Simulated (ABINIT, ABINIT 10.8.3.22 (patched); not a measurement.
# GaP (F-43m): changed settings of a GW run in ABINIT

A base run on GaP (F-43m), then changed inputs.

Main program and level: ABINIT 10.8.3.22 (patched build); LDA and many-body steps on it, plane waves.

### Step 1. Set-up

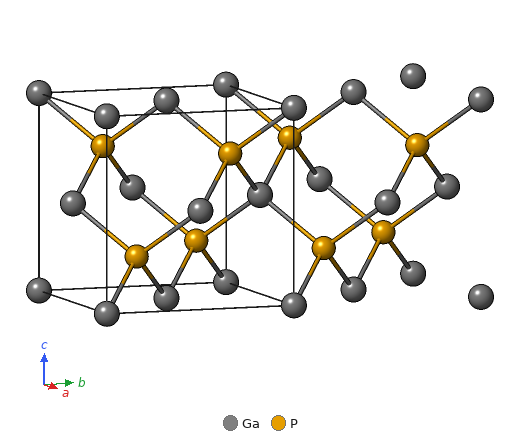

The cell as given, slightly off an axis (gallium grey, phosphorus orange). 1×2×1 cells are drawn. This picture shows the conventional cell, with its axes. Bonds to atoms that aren't drawn are left out. Some periodic images of atoms are drawn too.

The cell and positions come from the Crystallography Open Database and are kept as given unless a step says otherwise.

### Step 2. Screening, 4×4×4 mesh, 51 bands, screening to 122.5 eV

This step: ABINIT 10.8.3.22 (patched build); RPA screening on LDA, plane waves, norm-conserving pseudopotentials.

The RPA dielectric matrix is built and inverted for each q.

Input file run.abi:

```
acell 3*1.0 Angstrom
rprim 
  0.000000000000 2.725250000000 2.725250000000
  2.725250000000 0.000000000000 2.725250000000
  2.725250000000 2.725250000000 0.000000000000
ntypat 2
znucl 31 15
natom 2
typat 1 2
xred 
  0.000000000000 0.000000000000 0.000000000000
  0.250000000000 0.250000000000 0.250000000000
pp_dirpath "pseudos"
pseudos "Ga.upf, P.upf"
ecut 36
ngkpt 4 4 4
nshiftk 1
shiftk 0 0 0
kptopt 1
chksymbreak 0
istwfk *1
occopt 1
irdwfk 1
optdriver 3
nband 51
ecuteps 4.5
inclvkb 2
awtr 1
symchi 1
indata_prefix "in"
outdata_prefix "out"
tmpdata_prefix "tmp"
```

On the command line:

```console
$ abinit run.abi > log
```

Log:

```text
.Version 10.8.3.22 of ABINIT. v10.8.2 released Aug 2026.

 Symmetries : space group F-4 3 m (#216); Bravais cF (face-center cubic)
[... echo of the input left out ...]
== DATASET  1 ==================================================================
-   mpi_nproc: 1, omp_nthreads: -1 (-1 if OMP is not activated)

--- !DatasetInfo
iteration_state: {dtset: 1, }
dimensions: {natom: 2, nkpt: 8, mband: 51, nsppol: 1, nspinor: 1, nspden: 1, mpw: 2832, }
cutoff_energies: {ecut:  36.0, pawecutdg:  -1.0, }
electrons: {nelect:   1.80000000E+01, charge:   0.00000000E+00, occopt:   1.00000000E+00, tsmear:   1.00000000E-02, }

 SCREENING: Calculation of the susceptibility and dielectric matrices

 Based on a program developped by R.W. Godby, V. Olevano, G. Onida, and L. Reining.
 Incorporated in ABINIT by V. Olevano, G.-M. Rignanese, and M. Torrent.
.Using double precision arithmetic ; gwpc =  8

[... cell and pseudopotentials left out ...]
--------------------------------------------------------------------------------

 ==== K-mesh for the wavefunctions ====
 Number of points in the irreducible wedge :     8
[... list of points left out ...]
 Together with 24 symmetry operations and time-reversal symmetry
 yields    64 points in the full Brillouin Zone.

 ==== Q-mesh for the screening function ====
 Number of points in the irreducible wedge :     8
[... list of points left out ...]
 Together with 24 symmetry operations and time-reversal symmetry
 yields    64 points in the full Brillouin Zone.

 setmesh: FFT mesh size selected  =    27x   27x   27
          total number of points  =        19683

 vcoul_init : cutoff-mode = AUXILIARY_FUNCTION
 q-points for optical limit:   1
     1)      0.000010    0.000020    0.000030

- screening: taking advantage of time-reversal symmetry
- Maximum band index for partially occupied states nbvw = 9
- Remaining bands to be divided among processors   nbcw = 42
- Number of bands treated by each node ~42

 Number of electrons calculated from density =   18.0000; Expected =   18.0000
 average of density, n =  0.065891
 r_s =    1.5359
 omega_plasma =   24.7610 [eV]

 calculating chi0 at frequencies [eV] :
  1    0.000000E+00    0.000000E+00
  2    0.000000E+00    2.476105E+01

--------------------------------------------------------------------------------
  q-point number  1        q = ( 0.000000, 0.000000, 0.000000) [r.l.u.]
--------------------------------------------------------------------------------
[... chi0 elements left out ...]
 For q-point:  0.000010 0.000020 0.000030
  dielectric constant =  20.8974
  dielectric constant without local fields =  22.6453

  Average fulfillment of the sum rule on Im[epsilon] for q-point    1 :     45.29  [%]
[... wings left out ...]
  q-point number  2        q = ( 0.250000, 0.000000, 0.000000) [r.l.u.]
--------------------------------------------------------------------------------
[... chi0 elements left out ...]
  Average fulfillment of the sum rule on Im[epsilon] for q-point    2 :     57.48  [%]

 [... 6 further q-points ...]
```

Elapsed: 25 s, on 1 MPI rank of Arm Neoverse V1, shared host; peak memory 0.21 GiB.

This step gave:

```
ε∞ with local fields, on this mesh, along the program's q direction : 20.90
the same without local fields                                       : 22.65
plasma frequency                                                    : 24.76 eV
plane waves in the screening matrix                                 : 137
```

Local fields lower ε∞ by 8 %. On a Γ-centred mesh this coarse the value itself is usually too large, while a short band sum pulls it down.

### Step 3. Base

The self-energy is evaluated for the states that the input lists, and the levels follow from it, in one-shot runs by the linearised quasiparticle equation.

This step: G0W0 on LDA, plane waves, norm-conserving pseudopotentials.

Edit run.abi of step 2 so:

```diff
@@ -23,8 +23,17 @@
 irdwfk 1
-optdriver 3
+optdriver 4
 nband 51
+gwcalctyp 0
+ecutsigx 36
+symsigma 1
+nkptgw 2
+kptgw 
+  0.0000000000 0.0000000000 0.0000000000
+  0.5000000000 0.0000000000 0.0000000000
+bdgw 
+  7 13
+  8 12
 ecuteps 4.5
-inclvkb 2
-awtr 1
-symchi 1
+irdscr 1
+ppmodel 1
 indata_prefix "in"
```

On the command line:

```console
$ abinit run.abi > log
```

Log:

```text
.Version 10.8.3.22 of ABINIT. v10.8.2 released Aug 2026.

 Symmetries : space group F-4 3 m (#216); Bravais cF (face-center cubic)
[... echo of the input left out ...]
== DATASET  1 ==================================================================
-   mpi_nproc: 1, omp_nthreads: -1 (-1 if OMP is not activated)

--- !DatasetInfo
iteration_state: {dtset: 1, }
dimensions: {natom: 2, nkpt: 8, mband: 51, nsppol: 1, nspinor: 1, nspden: 1, mpw: 2832, }
cutoff_energies: {ecut:  36.0, pawecutdg:  -1.0, }
electrons: {nelect:   1.80000000E+01, charge:   0.00000000E+00, occopt:   1.00000000E+00, tsmear:   1.00000000E-02, }

 SIGMA: Calculation of the GW corrections

 Based on a program developped by R.W. Godby, V. Olevano, G. Onida, and L. Reining.
 Incorporated in ABINIT by V. Olevano, G.-M. Rignanese, and M. Torrent.
.Using double precision arithmetic ; gwpc =  8

[... cell and pseudopotentials left out ...]
--------------------------------------------------------------------------------

 ==== K-mesh for the wavefunctions ====
 Number of points in the irreducible wedge :     8
[... list of points left out ...]
 Together with 24 symmetry operations and time-reversal symmetry
 yields    64 points in the full Brillouin Zone.

 ==== Q-mesh for screening function ====
 Number of points in the irreducible wedge :     8
[... list of points left out ...]
 Together with 24 symmetry operations and time-reversal symmetry
 yields    64 points in the full Brillouin Zone.

 vcoul_init : cutoff-mode = AUXILIARY_FUNCTION
 q-points for optical limit:   1
     1)      0.000010    0.000020    0.000030
 setmesh: FFT mesh size selected  =    40x   40x   40
          total number of points  =        64000

 Number of electrons calculated from density =   18.0000; Expected =   18.0000
 average of density, n =  0.065891
 r_s =    1.5359
 omega_plasma =   24.7610 [eV]

 === KS Band Gaps ===
  >>>> For spin  1
   Minimum direct gap =   1.6009 [eV], located at k-point      :   0.0000  0.0000  0.0000
   Fundamental gap    =   1.4979 [eV], Top of valence bands at :   0.0000  0.0000  0.0000
                                       Bottom of conduction at :   0.5000  0.0000  0.0000
 SIGMA fundamental parameters:
 PLASMON POLE MODEL  1
 number of plane-waves for SigmaX                 2741
 number of plane-waves for SigmaC and W            137
 number of plane-waves for wavefunctions          2741
 number of bands                                    51
 number of independent spin polarizations            1
 number of spinorial components                      1
 number of k-points in IBZ                           8
 number of q-points in IBZ                           8
 number of symmetry operations                      24
 number of k-points in BZ                           64
 number of q-points in BZ                           64
 number of frequencies for dSigma/dE                 9
 frequency step for dSigma/dE [eV]                0.25
 number of omega for Sigma on real axis              0
 max omega for Sigma on real axis  [eV]           0.00
 zcut for avoiding poles [eV]                     0.10

 EPSILON^-1 parameters (SCR file):
 dimension of the eps^-1 matrix on file            137
 dimension of the eps^-1 matrix used               137
 number of plane-waves for wavefunctions          2741
 number of bands                                    51
 number of q-points in IBZ                           8
 number of frequencies                               2
 number of real frequencies                          1
 number of imag frequencies                          1

 matrix elements of self-energy operator (all in [eV])

 Perturbative Calculation

--- !SelfEnergy_ee
iteration_state: {dtset: 1, }
kpoint     : [   0.000,    0.000,    0.000, ]
spin       : 1
KS_gap     :    1.601
QP_gap     :    2.334
Delta_QP_KS:    0.733
data: !SigmaeeData |
     Band     E0 <VxcDFT>   SigX SigC(E0)      Z dSigC/dE  Sig(E)    E-E0       E
        7   4.218 -12.789 -14.604   1.510   0.781  -0.280 -13.027  -0.238   3.979
        8   4.218 -12.789 -14.604   1.510   0.781  -0.280 -13.027  -0.238   3.979
        9   4.218 -12.789 -14.604   1.510   0.781  -0.280 -13.027  -0.238   3.979
       10   5.818 -12.622  -8.023  -3.970   0.786  -0.272 -12.127   0.495   6.313
       11   8.009 -11.176  -6.827  -3.878   0.794  -0.260 -10.802   0.374   8.382
       12   8.009 -11.176  -6.827  -3.878   0.794  -0.260 -10.802   0.374   8.382
[...]
--- !SelfEnergy_ee
iteration_state: {dtset: 1, }
kpoint     : [   0.500,    0.000,    0.000, ]
spin       : 1
KS_gap     :    2.627
QP_gap     :    3.512
Delta_QP_KS:    0.885
data: !SigmaeeData |
     Band     E0 <VxcDFT>   SigX SigC(E0)      Z dSigC/dE  Sig(E)    E-E0       E
[...]
10   5.715 -11.766  -7.409  -3.729   0.794  -0.260 -11.268   0.498   6.214
       11   8.848 -10.793  -5.927  -4.207   0.803  -0.246 -10.264   0.529   9.378
       12   8.848 -10.793  -5.927  -4.207   0.803  -0.246 -10.264   0.529   9.378

== END DATASET(S) ==============================================================
================================================================================

 -outvars: echo values of variables after computation  --------
           etotal      0.0000000000E+00
            nband          51
             nkpt           8
          spgroup         216
 [... the other variables as echoed above ...]

 Calculation completed.
```

Run time: 9.6 s. Hardware: 1 MPI rank; peak memory 0.21 GiB.

Numbers from this step:

| Quantity | Value |
| --- | --- |
| G0W0 gap on the points computed | 2.235 eV |
| starting gap on the mesh | 1.498 eV |
| k of the valence top | 0, 0, 0 |
| k of the conduction bottom | 0.5, 0, 0 |
| Z at the valence top | 0.781 |
| Z at the conduction bottom | 0.794 |
| least direct G0W0 gap on the computed points | 2.334 eV |

The gap on the mesh goes from 1.50 eV to 2.24 eV, a correction of +0.74 eV.

### Step 4. Coulomb singularity

Edit run.abi of step 3 so:

```diff
@@ -38,2 +38,3 @@
 ppmodel 1
+gw_icutcoul 3
 indata_prefix "in"
```

On the command line:

```console
$ abinit run.abi > log
```

Log:

```text
.Version 10.8.3.22 of ABINIT. v10.8.2 released Aug 2026.

 Symmetries : space group F-4 3 m (#216); Bravais cF (face-center cubic)
[... echo of the input left out ...]
== DATASET  1 ==================================================================
-   mpi_nproc: 1, omp_nthreads: -1 (-1 if OMP is not activated)

--- !DatasetInfo
iteration_state: {dtset: 1, }
dimensions: {natom: 2, nkpt: 8, mband: 51, nsppol: 1, nspinor: 1, nspden: 1, mpw: 2832, }
cutoff_energies: {ecut:  36.0, pawecutdg:  -1.0, }
electrons: {nelect:   1.80000000E+01, charge:   0.00000000E+00, occopt:   1.00000000E+00, tsmear:   1.00000000E-02, }

 SIGMA: Calculation of the GW corrections

 Based on a program developped by R.W. Godby, V. Olevano, G. Onida, and L. Reining.
 Incorporated in ABINIT by V. Olevano, G.-M. Rignanese, and M. Torrent.
.Using double precision arithmetic ; gwpc =  8

[... cell and pseudopotentials left out ...]
--------------------------------------------------------------------------------

 ==== K-mesh for the wavefunctions ====
 Number of points in the irreducible wedge :     8
[... list of points left out ...]
 Together with 24 symmetry operations and time-reversal symmetry
 yields    64 points in the full Brillouin Zone.

 ==== Q-mesh for screening function ====
 Number of points in the irreducible wedge :     8
[... list of points left out ...]
 Together with 24 symmetry operations and time-reversal symmetry
 yields    64 points in the full Brillouin Zone.

 vcoul_init : cutoff-mode = CRYSTAL
 q-points for optical limit:   1
     1)      0.000010    0.000020    0.000030
 setmesh: FFT mesh size selected  =    40x   40x   40
          total number of points  =        64000

 Number of electrons calculated from density =   18.0000; Expected =   18.0000
[...]
number of omega for Sigma on real axis              0
 max omega for Sigma on real axis  [eV]           0.00
 zcut for avoiding poles [eV]                     0.10

 EPSILON^-1 parameters (SCR file):
 dimension of the eps^-1 matrix on file            137
 dimension of the eps^-1 matrix used               137
 number of plane-waves for wavefunctions          2741
 number of bands                                    51
 number of q-points in IBZ                           8
 number of frequencies                               2
 number of real frequencies                          1
 number of imag frequencies                          1

 matrix elements of self-energy operator (all in [eV])

 Perturbative Calculation

--- !SelfEnergy_ee
iteration_state: {dtset: 1, }
kpoint     : [   0.000,    0.000,    0.000, ]
spin       : 1
KS_gap     :    1.601
QP_gap     :    2.325
Delta_QP_KS:    0.724
data: !SigmaeeData |
     Band     E0 <VxcDFT>   SigX SigC(E0)      Z dSigC/dE  Sig(E)    E-E0       E
        7   4.218 -12.789 -14.179   1.308   0.788  -0.269 -12.854  -0.065   4.153
        8   4.218 -12.789 -14.179   1.308   0.788  -0.269 -12.854  -0.065   4.153
        9   4.218 -12.789 -14.179   1.308   0.788  -0.269 -12.854  -0.065   4.153
[...]
--- !SelfEnergy_ee
iteration_state: {dtset: 1, }
kpoint     : [   0.500,    0.000,    0.000, ]
spin       : 1
KS_gap     :    2.627
QP_gap     :    3.507
Delta_QP_KS:    0.879
data: !SigmaeeData |
     Band     E0 <VxcDFT>   SigX SigC(E0)      Z dSigC/dE  Sig(E)    E-E0       E
[...]
11   8.848 -10.793  -5.927  -4.004   0.810  -0.235 -10.095   0.698   9.546
       12   8.848 -10.793  -5.927  -4.004   0.810  -0.235 -10.095   0.698   9.546

== END DATASET(S) ==============================================================
================================================================================

 -outvars: echo values of variables after computation  --------
           etotal      0.0000000000E+00
            nband          51
             nkpt           8
          spgroup         216
 [... the other variables as echoed above ...]

 Calculation completed.
```

Wall time 9.5 s (1 MPI rank); peak memory 0.21 GiB.

Numbers from this step:

* G0W0 gap on the points computed: 2.227 eV
* starting gap on the mesh: 1.498 eV
* k of the valence top: 0, 0, 0
* k of the conduction bottom: 0.5, 0, 0
* Z at the valence top: 0.788
* Z at the conduction bottom: 0.801
* least direct G0W0 gap on the computed points: 2.325 eV

Against G0W0 in ABINIT (4×4×4 mesh, 51 bands, screening to 122.5 eV, Godby-Needs plasmon pole), the gap moves by −0.008 eV.

### Step 5. The runs together

Times are wall times on 1 MPI rank of Arm Neoverse V1, shared host, good to a factor of about two. A run's time includes the screening step that it read.

```
                run   mesh  bands  screening cutoff (eV)  DFT gap (eV)  gap on the mesh (eV)  direct (eV)  ε∞ used  time
               base  4×4×4     51                  122.5         1.498                 2.235        2.334    20.90  34 s
Coulomb singularity  4×4×4     51                  122.5         1.498                 2.227        2.325    20.90  34 s
```

### Step 6. Results

```json
{
 "base": "2.235 eV",
 "Coulomb singularity": "2.227 eV",
 "known limits": "not at the basis limit; exchange with frozen shells missing; no spin-orbit coupling; coarse k mesh"
}
```

What this shows: Coulomb singularity: −0.008 eV against base (keys changed: gw_icutcoul). Bands and cutoff are finite, so the gap is not at the basis limit. The miss can reach some tenths of an eV and take either sign; the mesh is an error of its own. In the G0W0 runs levels were corrected at 2 k points alone, so a gap called «on the mesh» is the least over those, and an edge elsewhere would be missed. The 4×4×4 mesh is coarse for this cell, which bears on the long-range parts of exchange and screening. The norm-conserving file of at least one element keeps a d shell over frozen s and p shells of the same row. Exchange with those shells is missing from the self-energy, an error of 0.3 to 0.9 eV in cases checked, whose sign depends on which edge lies on those atoms. The many-body steps are scalar-relativistic: spin-orbit coupling is not in them.

[Paths, hosts, dates, memory and timing lines, banners, echoed tables and standing remarks are left out of the program output.]

[Logs are printed without paths, hosts, clocks, repeated set-up lines and the standing remarks that a program may print on its own settings, such as how far it seeks lower states.]

[Runs of the session that timed out or met a known fault of the program may be left out.]

[Hosts, paths, dates, database ids (printed as entryN), source tags and the programs' standing remarks are cut or masked in the printed files.]

[G0W0 gaps are taken among the corrected bands and points alone; a level outside them can change the order at an edge.]

[Where the unnamed code stands beside ABINIT at settings called matched, ABINIT's density can come from a denser mesh and the files from another edition; pairs whose starting gaps differed by over 0.03 eV were left out, so agreement reads better than it is.]
